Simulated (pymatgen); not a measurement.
# X-ray and neutron powder patterns of Sr₂Mn₂O₅

Sr₂Mn₂O₅, orthorhombic, space group Cmmm (No. 65), with a = 7.810 Å, b = 8.386 Å and c = 3.706 Å (computed by DFT). Both patterns were computed from this one structure by kinematic theory, for X-rays of 0.1173 Å and neutrons of 2.0775 Å (nuclear scattering alone). The axis d doesn’t depend on the wavelength, so lines of the same planes stand at the same place.

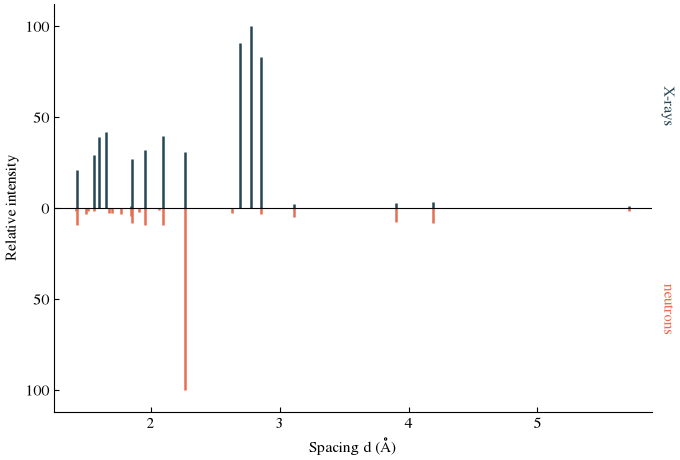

In the range that both cover, (021) (d = 2.777 Å) is the strongest line with X-rays and (221) (d = 2.263 Å) with neutrons. (221) goes from 30 % with X-rays to 100 % with neutrons. (220) goes from 83 % with X-rays to 3 % with neutrons. X-rays scatter from electrons, so Sr with 38 of them outweighs O with 8, and the atoms' scattering falls off towards small d. Neutrons scatter from nuclei, without such a fall-off, and with scattering lengths that have nothing to do with the number of electrons: 7.0 fm for Sr, −3.7 fm for Mn and 5.8 fm for O. The negative sign of Mn means a phase opposite to that of the other nuclei. The X-ray pattern was computed with B factors of 0.8 to 1.2 Å², the neutron pattern with B factors of 1.0 to 1.8 Å². Both patterns are scaled to their strongest line in the range shown; lines under about 1 % are missing. The run says nothing on whether this crystal structure is the stable one.

Measured cost of the runs behind these results (pymatgen, Sr2Mn2O5), all on 1 thread of Arm Neoverse N1, shared host:

| run | wall time |
| --- | --- |
| X-ray powder pattern | 2.1 s |
| neutron powder pattern | 2.1 s |
